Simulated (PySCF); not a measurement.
**SiAs at other levels of theory**

What do other methods print for SiAs?

The runs use PySCF 2.14.0; method and basis as typed in the scripts.

4 further runs of the same task are left out: 4 that didn't finish.

## Step 1: The system as given

SiAs: 2 atoms, charge 0, spin multiplicity 2.

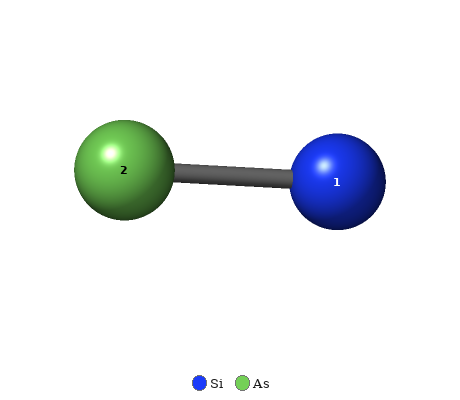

Start geometry, drawn with silicon blue, arsenic green; atoms are numbered from 1 in the order of the file.

## Step 2: The run that the others are compared with

The input, input.py:

```python
from pyscf import gto, dft

mol = gto.M(
    atom='Si 0 0 0; As 0 0 2.29',
    basis='def2-svp',
    charge=0,
    spin=1,
    verbose=4,
)
mf = dft.ROKS(mol, xc='wb97x')
mf = mf.density_fit(auxbasis='def2-universal-jkfit')
mf.kernel()
g = mf.nuc_grad_method()
g.grid_response = True
g.kernel()
mf.dip_moment()
print('orbital energies (hartree):', mf.mo_energy[..., max(0, mol.nelec[1]-3):mol.nelec[0]+3].round(4))
```

The run is started by

```sh
OMP_NUM_THREADS=1 python input.py
```

Standard output:

```text
PySCF version 2.14.0

[INPUT] verbose = 4
[INPUT] num. atoms = 2
[INPUT] num. electrons = 47
[INPUT] charge = 0
[INPUT] spin (= nelec alpha-beta = 2S) = 1
[INPUT] symmetry False subgroup None
[INPUT] Mole.unit = angstrom
[INPUT] Symbol           X                Y                Z      unit          X                Y                Z       unit  Magmom
[INPUT]  1 Si     0.000000000000   0.000000000000   0.000000000000 AA    0.000000000000   0.000000000000   0.000000000000 Bohr   0.0
[INPUT]  2 As     0.000000000000   0.000000000000   2.290000000000 AA    0.000000000000   0.000000000000   4.327472825254 Bohr   0.0

nuclear repulsion = 106.759769189974
number of shells = 20
number of NR pGTOs = 110
number of NR cGTOs = 50
basis = def2-svp
ecp = {}

******** <class 'pyscf.df.df_jk.DFROKS'> ********
method = DFROKS
initial guess = minao
damping factor = 0
level_shift factor = 0
DIIS = <class 'pyscf.scf.diis.CDIIS'>
diis_start_cycle = 1
diis_space = 8
diis_damp = 0
SCF conv_tol = 1e-09
SCF conv_tol_grad = None
SCF max_cycles = 50
direct_scf = False
num. doubly occ = 23  num. singly occ = 1
XC library pyscf.dft.libxc version 7.0.0
    S. Lehtola, C. Steigemann, M. J.T. Oliveira, and M. A.L. Marques.,  SoftwareX 7, 1–5 (2018)
XC functionals = wb97x
    J.-D. Chai and M. Head-Gordon.,  J. Chem. Phys. 128, 084106 (2008)
radial grids:
    Treutler-Ahlrichs [JCP 102, 346 (1995); DOI:10.1063/1.469408] (M4) radial grids

becke partition: Becke, JCP 88, 2547 (1988); DOI:10.1063/1.454033
pruning grids: <function nwchem_prune>
grids dens level: 3
symmetrized grids: False
atomic radii adjust function: <function treutler_atomic_radii_adjust>
small_rho_cutoff = 0
Set gradient conv threshold to 3.16228e-05
tot grids = 39608
******** <class 'pyscf.df.df.DF'> ********
auxbasis = def2-universal-jkfit
Create RSH-DF object <pyscf.df.df.DF object> for omega=0.3
******** <class 'pyscf.df.df.DF'> ********
auxbasis = auxmol.basis = def2-universal-jkfit
init E= -2524.00523063546
  HOMO = -0.232937156794621  LUMO = -0.0645220473723222  gap/eV = 4.58281
cycle= 1 E= -2524.83429541571  delta_E= -0.829  |g|= 0.357  |ddm|= 1.17
  HOMO = -0.241265342504648  LUMO = -0.0398826728257648  gap/eV = 5.47990
cycle= 2 E= -2524.64135401165  delta_E= 0.193  |g|= 0.724  |ddm|= 1.13
  HOMO = -0.241339394081867  LUMO = -0.0282074859496696  gap/eV = 5.79961
cycle= 3 E= -2524.91592213463  delta_E= -0.275  |g|= 0.0749  |ddm|= 0.727
  HOMO = -0.236930834956801  LUMO = -0.0213974766496563  gap/eV = 5.86496
cycle= 4 E= -2524.91678910579  delta_E= -0.000867  |g|= 0.0164  |ddm|= 0.0375
  HOMO = -0.235580961186812  LUMO = -0.0182234142955085  gap/eV = 5.91460
cycle= 5 E= -2524.91695316387  delta_E= -0.000164  |g|= 0.00264  |ddm|= 0.0287
  HOMO = -0.23545715480031  LUMO = -0.0181728349232581  gap/eV = 5.91261
cycle= 6 E= -2524.91696566531  delta_E= -1.25e-05  |g|= 0.000774  |ddm|= 0.0101
  HOMO = -0.235730038932239  LUMO = -0.0183616945281884  gap/eV = 5.91489
cycle= 7 E= -2524.91696641458  delta_E= -7.49e-07  |g|= 0.000253  |ddm|= 0.00197
  HOMO = -0.235699993248082  LUMO = -0.018339220825829  gap/eV = 5.91469
cycle= 8 E= -2524.91696649035  delta_E= -7.58e-08  |g|= 7.8e-05  |ddm|= 0.000472
  HOMO = -0.235685773071211  LUMO = -0.0183234629347999  gap/eV = 5.91473
cycle= 9 E= -2524.91696651236  delta_E= -2.2e-08  |g|= 2.04e-05  |ddm|= 0.000394
  HOMO = -0.235685268888247  LUMO = -0.0183231488916706  gap/eV = 5.91472
cycle= 10 E= -2524.9169665145  delta_E= -2.14e-09  |g|= 6.87e-06  |ddm|= 0.000132
  HOMO = -0.235684342726431  LUMO = -0.018322344783643  gap/eV = 5.91472
cycle= 11 E= -2524.91696651478  delta_E= -2.76e-10  |g|= 1.67e-06  |ddm|= 6.09e-05
  HOMO = -0.235684459443934  LUMO = -0.0183225143655551  gap/eV = 5.91472
Extra cycle  E= -2524.91696651478  delta_E= 9.09e-13  |g|= 2.1e-06  |ddm|= 5.55e-06
converged SCF energy = -2524.91696651478

******** <class 'pyscf.df.grad.roks.Gradients'> for <class 'pyscf.df.df_jk.DFROKS'> ********
unit = Eh/Bohr
grid_response = True
--------------- DFROKS gradients ---------------
         x                y                z
0 Si     0.0000000000    -0.0000000000    -0.0756639877
1 As    -0.0000000000    -0.0000000000     0.0756639865
----------------------------------------------
Dipole moment(X, Y, Z, Debye):  0.00000,  0.00000, -1.20160
orbital energies (hartree): [-0.5149 -0.3077 -0.3077 -0.2357 -0.0183 -0.0183  0.118 ]
```

Wall time 6.3 s (1 thread of Intel Xeon Platinum 8259CL at 2.50GHz, shared host); peak memory 0.29 GiB.

Base result: E(SCF) = -2524.916967 Eh, 11 cycles, μ = 1.20 D, gradient on the second atom 0.0757 Eh/bohr.

The bond length is a typed value, not an optimised one.

[end of part 1 of 3]
